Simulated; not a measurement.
# Band gap of LaNbO4 (C2/c) from density functionals to GW

Aim: the gap of LaNbO4 (C2/c) at several levels of theory on one structure, with the time that each takes.

Main program and level: unnamed code; density functionals, hybrids and G0W0, plane waves, PAW.

**The experiments to reproduce.**

- Gap 4.35 eV: direct gap, Elliott-Toyozawa fit including exciton; UV-vis diffuse reflectance; powder (solid-state reaction, ground powder) (“Accurate Determination of the Bandgap Energy of the Rare-Earth Niobate Series”, 2023, pmc:9940290).

This is a report of a sequence of runs, with most program output left out.

In doubt: masses and optical values from hybrid runs of this build are listed as unsure (steps 7, 8), which bears on the screening that GW takes from such a start.

**1. The structure**

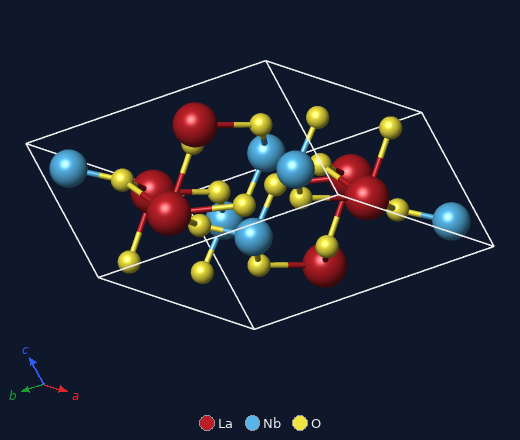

The cell as given, from a free direction (lanthanum red, niobium blue, oxygen yellow). This picture shows the conventional cell, with its axes. Some periodic images of atoms are drawn too.

Geometry: measured cell, ions relaxed with LDA. The runs that relaxed it are not among those shown. Spin-orbit coupling is left out unless a step names it. The default PAW set here is soft_2. Its files were made with PBE.

**2. LDA on the 6×6×6 mesh**

Levels along a band path and on the mesh show where this functional puts the band edges.

This step: DFT, LDA, plane waves, PAW.

input.yaml

```yaml
crystal:
  lattice:
    - [3.6708003299, -5.7595, 0.0]
    - [3.6708003299, 5.7595, 0.0]
    - [-3.4059400324, 0.0, 3.931042379]
  atoms:
    - { symbol: La, position: [0.6299844719, 0.3700155281, 0.25] }
    - { symbol: La, position: [0.3700155281, 0.6299844719, 0.75] }
    - { symbol: Nb, position: [0.1021045416, 0.8978954584, 0.25] }
    - { symbol: Nb, position: [0.8978954584, 0.1021045416, 0.75] }
    - { symbol: O, position: [0.0552478889, 0.6492337013, 0.3415243402] }
    - { symbol: O, position: [0.3507662987, 0.9447521111, 0.1584756598] }
    - { symbol: O, position: [0.9447521111, 0.3507662987, 0.6584756598] }
    - { symbol: O, position: [0.6492337013, 0.0552478889, 0.8415243402] }
    - { symbol: O, position: [0.7953590848, 0.7316029856, 0.8130016407] }
    - { symbol: O, position: [0.2683970144, 0.2046409152, 0.6869983593] }
    - { symbol: O, position: [0.2046409152, 0.2683970144, 0.1869983593] }
    - { symbol: O, position: [0.7316029856, 0.7953590848, 0.3130016407] }
kpoints:
  mp_grid: { grid: [6, 6, 6] }
  band_path:
    path:
      - [[0.0, 0.0, 0.0], [0.0, 0.0, 0.5], [-0.33158348, 0.33158348, 0.5]]
      - [[-0.66841652, -0.33158348, 0.5], [-0.5, -0.5, 0.5], [0.0, 0.0, 0.0], [-0.5, 0.5, 0.0]]
      - [[-0.5, 0.0, 0.5], [0.0, 0.0, 0.0], [-0.5, 0.0, 0.0]]
    npoints: 10
hamiltonian:
  xc: lda
scf:
  occupations: { method: fermi_dirac, width: 0.02 }
  n_extra_bands: 8
output:
  eigenvalues: true
```

Command:

```bash
$ dft run input.yaml --threads 24 --pin off --max-ram 82944MiB --backend cuda --events-out ev --progress --plain --runs-dir out --devices 1 --max-vram 78GiB
```

Wall time 1.8 s (1 × NVIDIA GB200 (shared by 2 runs) with 24 threads of Arm Neoverse V2, shared host); peak memory 1 GiB; 4.7 s of CPU time.

Numbers from this step:

* filled bands: 48
* gap: 3.660 eV
* valence top at: Γ
* conduction bottom at: Y
* least direct gap: 3.820 eV

Over mesh and path the gap is 3.660 eV, from k = Γ to k = (-0.500, 0.500, 0.000). The least direct gap found is 3.820 eV, at k = (-0.500, 0.500, 0.000).

**3. LDA+SOC on the 6×6×6 mesh**

This run has two-component orbitals with spin-orbit coupling.

This step: DFT, LDA with spin-orbit coupling, plane waves, PAW.

input.yaml, the sections that differ from step 2:

```yaml
kpoints:
  mp_grid: { grid: [6, 6, 6] }
  band_path:
    path:
      - [0.0, 0.0, 0.0]
      - [0.0, 0.0, 0.5]
      - [-0.33158348, 0.33158348, 0.5]
      - [-0.66841652, -0.33158348, 0.5]
      - [-0.5, -0.5, 0.5]
      - [-0.5, 0.5, 0.0]
      - [-0.5, 0.0, 0.5]
      - [-0.5, 0.0, 0.0]
    npoints: 1
scf:
  occupations: { method: fixed }
  n_extra_bands: 16
magnetization:
  noncollinear: true
  spin_orbit: true
# crystal, hamiltonian, output: as in step 2
```

It took 4 s on 1 × NVIDIA GB200 (shared by 2 runs) with 24 threads; peak memory 1.4 GiB; 46 s of CPU time.

Numbers from this step:

- gap: 3.660 eV
- valence top at: Γ
- conduction bottom at: Y
- least direct gap: 3.818 eV

Over mesh and listed points the gap is 3.660 eV, from k = Γ to k = (-0.500, 0.500, 0.000). The least direct gap found is 3.818 eV, at k = (-0.500, 0.500, 0.000). LDA+SOC against LDA: 3.660 − 3.660 = +0.000 eV, with the same mesh, set of files (read in its fully relativistic form for the spin-orbit run) and cutoff, and both edges at the same k points. The spin-orbit run sees mesh and listed points alone, so its gap is an upper bound: the coupling can move an edge off these points, and the change over the zone, its sign included where it is small, is not known.

**4. HSE06 on the 4×4×4 mesh**

HSE06 mixes in a quarter of exact exchange at short range.

This step: DFT, HSE06, plane waves, PAW.

input.yaml, as its differences from that of step 3:

```diff
@@ -19,3 +19,3 @@
 kpoints:
-  mp_grid: { grid: [6, 6, 6] }
+  mp_grid: { grid: [4, 4, 4] }
   band_path:
@@ -32,9 +32,6 @@
 hamiltonian:
-  xc: lda
+  xc: hse06
 scf:
   occupations: { method: fixed }
-  n_extra_bands: 16
-magnetization:
-  noncollinear: true
-  spin_orbit: true
+  n_extra_bands: 8
 output:
```

It took 15 s on 1 × NVIDIA GB200 (shared by 2 runs) with 24 threads; peak memory 1.9 GiB; 2 min of CPU time.

This step gave:

| Property | Result |
| --- | --- |
| gap | 5.235 eV |
| valence top at | Γ |
| conduction bottom at | Y |
| least direct gap | 5.394 eV |
| exact-exchange fraction | 0.25 |

Over mesh and listed points the gap is 5.235 eV, from k = Γ to k = (-0.500, 0.500, 0.000). The least direct gap found is 5.394 eV, at k = (-0.500, 0.500, 0.000). HSE06 against LDA: 5.235 − 3.660 = +1.575 eV. The runs also differ in mesh (6×6×6 and 4×4×4), so how much of this comes from the functional alone is not known.

**5. PBE0 on the 4×4×4 mesh**

PBE0 mixes in a quarter of exact exchange at all distances.

This step: DFT, PBE0, plane waves, PAW.

input.yaml, as its differences from that of step 4:

```diff
@@ -32,3 +32,3 @@
 hamiltonian:
-  xc: hse06
+  xc: pbe0
 scf:
```

The job ended after 14 s (1 × NVIDIA GB200 (shared by 2 runs) with 24 threads; peak memory 1.9 GiB; 2.1 min of CPU time).

This step gave:

```
gap                     : 5.997 eV
valence top at          : Γ
conduction bottom at    : Y
least direct gap        : 6.152 eV
exact-exchange fraction : 0.25
```

Over mesh and listed points the gap is 5.997 eV, from k = Γ to k = (-0.500, 0.500, 0.000). The least direct gap found is 6.152 eV, at k = (-0.500, 0.500, 0.000). PBE0 against HSE06: 5.997 − 5.235 = +0.762 eV, with the same mesh, files and cutoff, and both edges at the same k points.

**6. G0W0@LDA, 4×4×4 mesh, 763 empty bands, screening to 160 eV**

G0W0 replaces the xc potential by a self-energy built once from the orbitals of the start. Levels are corrected in the window of bands that the input names, at points of the mesh.

This step: G0W0 on LDA, plane waves, PAW.

input.yaml, as its differences from that of step 5:

```diff
@@ -20,19 +20,11 @@
   mp_grid: { grid: [4, 4, 4] }
-  band_path:
-    path:
-      - [0.0, 0.0, 0.0]
-      - [0.0, 0.0, 0.5]
-      - [-0.33158348, 0.33158348, 0.5]
-      - [-0.66841652, -0.33158348, 0.5]
-      - [-0.5, -0.5, 0.5]
-      - [-0.5, 0.5, 0.0]
-      - [-0.5, 0.0, 0.5]
-      - [-0.5, 0.0, 0.0]
-    npoints: 1
 hamiltonian:
-  xc: pbe0
+  xc: lda
 scf:
   occupations: { method: fixed }
-  n_extra_bands: 8
-output:
-  eigenvalues: true
+gw:
+  n_empty_bands: 763
+  ecut_chi: 160.0
+  qp_bands: [v4, c4]
+  qp_kpoints: band_edges
+  screening: { model: contour_deformation }
```

The job ended after 61 s (1 × NVIDIA GB200 (shared by 2 runs) with 24 threads; peak memory 4.4 GiB; 3 min of CPU time).

This step gave:

```
bands summed                                    : 811
RPA ε∞ on this mesh (eigenvalues)               : 4.487, 4.595, 4.996
plane waves in the screening matrix             : 749
G0W0 gap over the corrected points              : 5.364 eV
k of the valence top                            : 0, 0, 0
k of the conduction bottom                      : -0.5, -0.5, 0
starting gap on the mesh                        : 3.660 eV
Z at the valence top                            : 0.7430
Z at the conduction bottom                      : 0.7952
least direct G0W0 gap over the corrected points : 5.509 eV
```

Over all 24 irreducible mesh points the G0W0 gap is 5.364 eV, from k = Γ to k = (-0.500, -0.500, 0.000). The LDA gap of this run on the mesh is 3.660 eV. The two states that bound the G0W0 gap lie that far apart at the start, so the correction of the gap is 5.364 − 3.660 = +1.704 eV. The program marks 1 of the 192 corrected levels as in doubt (energies apart), neither edge state among them.

**7. G0W0@HSE06, 4×4×4 mesh, 355 empty bands, screening to 96 eV**

This step: G0W0 on HSE06, plane waves, PAW.

input.yaml, as its differences from that of step 6:

```diff
@@ -21,3 +21,3 @@
 hamiltonian:
-  xc: lda
+  xc: hse06
 scf:
@@ -25,4 +25,4 @@
 gw:
-  n_empty_bands: 763
-  ecut_chi: 160.0
+  n_empty_bands: 355
+  ecut_chi: 96
   qp_bands: [v4, c4]
```

The job ended after 68 s (1 × NVIDIA GB200 (shared by 2 runs) with 24 threads; peak memory 3.1 GiB; 3.9 min of CPU time).

Numbers from this step:

| Item | Value |
| --- | --- |
| bands summed | 403 |
| RPA ε∞ on this mesh (eigenvalues) | 3.576, 3.649, 3.919 |
| plane waves in the screening matrix | 357 |
| G0W0 gap over the corrected points | 5.745 eV |
| k of the valence top | 0, 0, 0 |
| k of the conduction bottom | -0.5, -0.5, 0 |
| starting gap on the mesh | 5.235 eV |
| Z at the valence top | 0.7853 |
| Z at the conduction bottom | 0.8283 |
| least direct G0W0 gap over the corrected points | 5.905 eV |

Over all 24 irreducible mesh points the G0W0 gap is 5.745 eV, from k = Γ to k = (-0.500, -0.500, 0.000). The HSE06 gap of this run on the mesh is 5.235 eV. The two states that bound the G0W0 gap lie that far apart at the start, so the correction of the gap is 5.745 − 5.235 = +0.510 eV. G0W0@HSE06 against G0W0@LDA with 403 bands (a further run, in the table below): 5.745 − 5.310 = +0.435 eV, with the same mesh, files and cutoffs, and both edges at the same k points.

**8. G0W0@PBE0, 4×4×4 mesh, 355 empty bands, screening to 96 eV**

This step: G0W0 on PBE0, plane waves, PAW.

input.yaml, as its differences from that of step 7:

```diff
@@ -21,3 +21,3 @@
 hamiltonian:
-  xc: hse06
+  xc: pbe0
 scf:
```

It took 59 s on 1 × NVIDIA GB200 (shared by 2 runs) with 24 threads; peak memory 3.1 GiB; 3.5 min of CPU time.

This step gave:

| Quantity | Value |
| --- | --- |
| bands summed | 403 |
| RPA ε∞ on this mesh (eigenvalues) | 3.407, 3.473, 3.713 |
| plane waves in the screening matrix | 357 |
| G0W0 gap over the corrected points | 5.968 eV |
| k of the valence top | 0, 0, 0 |
| k of the conduction bottom | -0.5, -0.5, 0 |
| starting gap on the mesh | 5.997 eV |
| Z at the valence top | 0.7964 |
| Z at the conduction bottom | 0.8377 |
| least direct G0W0 gap over the corrected points | 6.129 eV |

Over all 24 irreducible mesh points the G0W0 gap is 5.968 eV, from k = Γ to k = (-0.500, -0.500, 0.000). The PBE0 gap of this run on the mesh is 5.997 eV. The two states that bound the G0W0 gap lie that far apart at the start, so the correction of the gap is 5.968 − 5.997 = −0.029 eV. G0W0@PBE0 against G0W0@HSE06 with 403 bands: 5.968 − 5.745 = +0.223 eV, with the same mesh, files and cutoffs, and both edges at the same k points.

**9. The ladder**

Each gap is the least one over the points named; times are wall times on shared hosts, not benchmarks. A G0W0 time includes the run's own self-consistent start. Runs with listed points see these and the mesh alone, so an edge that moves elsewhere is missed. Rows marked * are further runs, not shown as steps, whose inputs differ from the G0W0 step on the same start in the columns given; solver thresholds can differ too. Symmetry makes (-0.500, 0.500, 0.000) and (-0.500, -0.500, 0.000) one point.

```
     level   mesh       files, cutoff  bands summed, screening                          points  gap (eV)  valence top        conduction bottom  least direct gap (eV)   time
       LDA  6×6×6  soft_2 PAW, 420 eV                        -                   mesh and path     3.660            Γ   (-0.500, 0.500, 0.000)                  3.820  1.8 s
   LDA+SOC  6×6×6  soft_2 PAW, 420 eV                        -          mesh and listed points     3.660            Γ   (-0.500, 0.500, 0.000)                  3.818    4 s
     HSE06  4×4×4  soft_2 PAW, 420 eV                        -          mesh and listed points     5.235            Γ   (-0.500, 0.500, 0.000)                  5.394   15 s
      PBE0  4×4×4  soft_2 PAW, 420 eV                        -          mesh and listed points     5.997            Γ   (-0.500, 0.500, 0.000)                  6.152   14 s
 G0W0@LDA*  4×4×4  soft_2 PAW, 420 eV               173, 48 eV  all 24 irreducible mesh points     5.530            Γ  (-0.500, -0.500, 0.000)                  5.673   11 s
 G0W0@LDA*  4×4×4  soft_2 PAW, 420 eV               403, 96 eV  all 24 irreducible mesh points     5.310            Γ  (-0.500, -0.500, 0.000)                  5.456   21 s
  G0W0@LDA  4×4×4  soft_2 PAW, 420 eV              811, 160 eV  all 24 irreducible mesh points     5.364            Γ  (-0.500, -0.500, 0.000)                  5.509   61 s
 G0W0@LDA*  2×2×2  soft_2 PAW, 420 eV               403, 96 eV   all 6 irreducible mesh points     5.311            Γ  (-0.500, -0.500, 0.000)                  5.462  2.8 s
G0W0@HSE06  4×4×4  soft_2 PAW, 420 eV               403, 96 eV  all 24 irreducible mesh points     5.745            Γ  (-0.500, -0.500, 0.000)                  5.905   68 s
 G0W0@PBE0  4×4×4  soft_2 PAW, 420 eV               403, 96 eV  all 24 irreducible mesh points     5.968            Γ  (-0.500, -0.500, 0.000)                  6.129   59 s
```

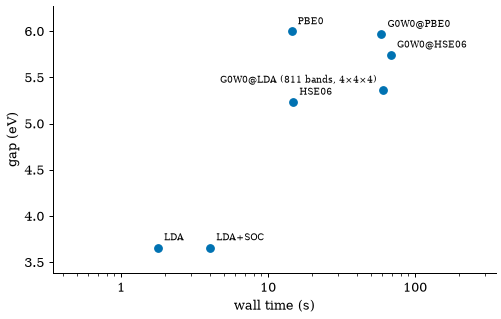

Gap against wall time for the runs shown as steps.

Computed less measured, in eV, for the reports listed at the start; nothing is added to the computed values:

```
                                          row  computed (eV)  4.35 eV (2023)
                                     LDA, gap          3.660          −0.690
                                 LDA+SOC, gap          3.660          −0.690
                                   HSE06, gap          5.235          +0.885
                                    PBE0, gap          5.997          +1.647
             G0W0@LDA (811 bands, 4×4×4), gap          5.364          +1.014
                              G0W0@HSE06, gap          5.745          +1.395
                               G0W0@PBE0, gap          5.968          +1.618
G0W0@LDA (811 bands, 4×4×4), least direct gap          5.509          +1.159
                 G0W0@HSE06, least direct gap          5.905          +1.555
                  G0W0@PBE0, least direct gap          6.129          +1.779
```

**10. What came out**

```
LDA, over mesh and path                                          : 3.660 eV
LDA+SOC, over mesh and listed points                             : 3.660 eV
HSE06, over mesh and listed points                               : 5.235 eV
PBE0, over mesh and listed points                                : 5.997 eV
G0W0@LDA (811 bands, 4×4×4), over all 24 irreducible mesh points : 5.364 eV
G0W0@HSE06, over all 24 irreducible mesh points                  : 5.745 eV
G0W0@PBE0, over all 24 irreducible mesh points                   : 5.968 eV
known limits                                                     : finite bands, screening cutoff and k mesh; no spin-orbit coupling in G0W0
```

In words: The rows run from 3.660 eV (LDA) to 5.997 eV (PBE0). They differ in mesh, bands and screening cutoff of G0W0 and the points over which the gap was sought as well as in level, so only pairs that share these are like for like. LDA+SOC against LDA: 3.660 − 3.660 = +0.000 eV, with the same mesh, set of files (read in its fully relativistic form for the spin-orbit run) and cutoff, and both edges at the same k points. The spin-orbit run sees mesh and listed points alone, so its gap is an upper bound: the coupling can move an edge off these points, and the change over the zone, its sign included where it is small, is not known. PBE0 against HSE06: 5.997 − 5.235 = +0.762 eV, with the same mesh, files and cutoff, and both edges at the same k points. G0W0@HSE06 against G0W0@LDA with 403 bands: 5.745 − 5.310 = +0.435 eV, with the same mesh, files and cutoffs, and both edges at the same k points. G0W0@PBE0 against G0W0@HSE06 with 403 bands: 5.968 − 5.745 = +0.223 eV, with the same mesh, files and cutoffs, and both edges at the same k points. G0W0@LDA (811 bands, 4×4×4) moves the gap of its own start on the mesh by 5.364 − 3.660 = +1.704 eV, between the same two levels. Both edges that LDA shows over mesh and path lie at k points where levels were corrected. Levels at other points were not corrected, so a lower G0W0 gap elsewhere in the zone is not ruled out. G0W0@HSE06 moves the gap of its own start on the mesh by 5.745 − 5.235 = +0.510 eV, between the same two levels. Both edges that HSE06 shows over mesh and listed points lie at k points where levels were corrected. Levels at other points were not corrected, so a lower G0W0 gap elsewhere in the zone is not ruled out. G0W0@PBE0 moves the gap of its own start on the mesh by 5.968 − 5.997 = −0.029 eV, between the same two levels. Both edges that PBE0 shows over mesh and listed points lie at k points where levels were corrected. Levels at other points were not corrected, so a lower G0W0 gap elsewhere in the zone is not ruled out. What spin-orbit coupling does to the G0W0 levels was not computed, so no sum with the G0W0 gap is formed. Against experiment, G0W0@LDA (811 bands, 4×4×4) at 5.364 eV lies +1.014 eV from 4.35 eV (2023). The differences hold parts that these runs do not separate: finite bands, cutoffs and mesh, points of the zone that were not corrected, the start of G0W0, spin-orbit coupling missing from it, static nuclei, no electron-hole attraction, and what each experiment reads as the gap. How much each gives is not known from the steps shown. For G0W0@LDA: from 173 bands and 48 eV to 811 bands and 160 eV the gap moves by 5.364 − 5.530 = −0.166 eV (rung by rung 5.530, 5.310, 5.364 eV); bands and screening cutoff rise together, so their parts are not told apart. The gap turns back along the series (5.530, 5.310, 5.364 eV), so no line is drawn and the limit is not known. The other G0W0 rows are shown at one basis each (403 bands), so their distance from the limit is not known here. With the 2×2×2 mesh in place of the 4×4×4 mesh and all else as in the G0W0@LDA row with 403 bands, the gap differs by 5.311 − 5.310 = +0.001 eV, and that of the start by 3.657 − 3.660 = −0.003 eV. For G0W0@LDA (811 bands, 4×4×4): the program marks 1 of the 192 corrected levels as in doubt (energies apart), neither edge state among them. The G0W0 runs are scalar-relativistic. The cell holds La; where the f levels lie against the gap was not analysed here. G0W0@LDA runs of this series with other atomic data on the same mesh, not shown as steps, give 5.306 eV (hard PAW, 930 eV, 403 bands, screening to 96 eV; the table's row with the same empty bands and screening cutoff has 5.310 eV); where bands and cutoffs differ too, the part of the files is not isolated.

[Paths, hosts, dates, memory and timing lines, banners, echoed tables and standing remarks are left out of the program output.]

[Logs are printed without paths, hosts, clocks, repeated set-up lines and the standing remarks that a program may print on its own settings, such as how far it seeks lower states.]

[Runs of the session that timed out or met a known fault of the program may be left out.]

[Cells called generated may have been cut or substituted from an entry of the Crystallography Open Database or the Materials Project.]

[Hosts, paths, dates, database ids (printed as entryN), source tags and the programs' standing remarks are cut or masked in the printed files.]

[Where an RPA ε∞ is given, it is that of the G0W0 mesh and is not shown converged in it. Names of k-points follow the symmetry that the program found, which can be lower than the space group named. Band edges on a path are those of the sampled points; other points can move an edge, and change direct to indirect where valleys lie close.]

[Hybrid gaps are those of their k-mesh and are not shown converged in it.]
